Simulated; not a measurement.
# ZnO: electron bands

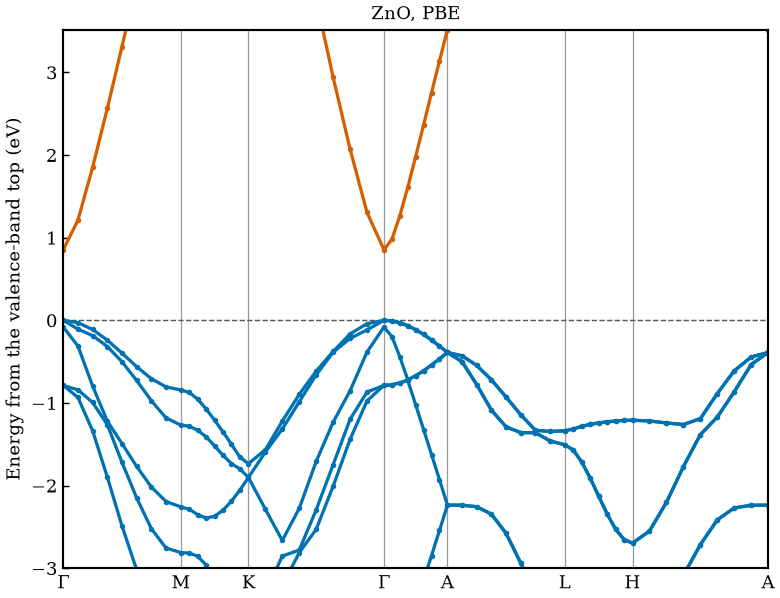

Zincite (ZnO), hexagonal, space group P6₃mc (No. 186); a = 3.249 Å and c = 5.206 Å. The bands below were computed with PBE (a plane-wave cutoff of 1240 eV and 9 × 9 × 6 k-points). Dots are the computed points. Zero is the top of the valence band.

Both band edges lie at Γ on this path. The smallest gap on the path, 0.85 eV, is a vertical one to within 0.01 eV. PBE as a rule gives too small a gap, so the measured one is probably larger.

Run times and hardware (PBE, ZnO, 4 atoms, k-mesh 9×9×6, cutoff 1240 eV), all on 2 threads of Arm Neoverse V2, shared host:

| run | dense mesh | wall time |
| --- | --- | --- |
| SCF | – | 12 s |
| SCF, dense-mesh levels and bands, from a saved state | 24×24×12 | 1.7 min |
